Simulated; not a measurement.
# Phonon dispersion of LiH

LiH in the cubic space group Fm3̄m, with a = 3.908 Å. The plot shows phonons computed with LDA from displaced atoms in supercells that cover an 8 × 8 × 8 mesh of wavevectors, at the computed lattice constants. The density of states is smoothed a little.

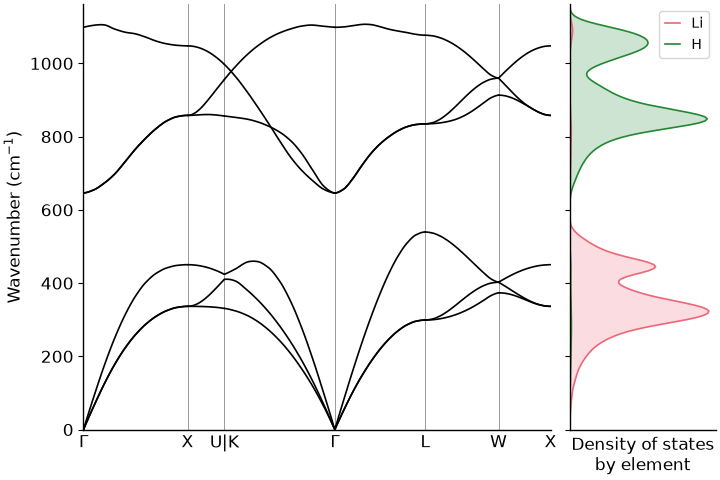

**Which of the acoustic branches coincide along a line from Γ?** Along Γ–X, for example, the two lowest branches coincide: they are the transverse acoustic pair, which reaches 337 cm⁻¹ at X.

**What is the highest frequency on the path, in cm⁻¹ and in THz?** 1106 cm⁻¹, which is 33.17 THz.

**What do the slopes of the acoustic branches at Γ tell?** The slopes of the acoustic branches next to Γ give speeds of sound towards X of 7.6 km/s for the two transverse waves and 10.6 km/s for the longitudinal one.

**How many atoms does the primitive cell hold, judging by the number of branches?** Two: there are 6 branches, three for each atom.

Under the gap Li carries nearly 100 % of the kinetic energy, over it H carries nearly 100 %. The LO–TO splitting is included. It puts the highest mode at Γ, approached from X, at 1099 cm⁻¹; without it all modes there would lie at 646 cm⁻¹ or below.

The run (finite-displacement phonons and thermal conductivity, LDA, LiH, 2 atoms in the unit cell, k-mesh 8×8×8, cutoff 420 eV, q-mesh 8×8×8, third-order supercell 4×4×4, dense mesh 27×27×27) took 9 min on 8 threads of Arm Neoverse V2, shared host.
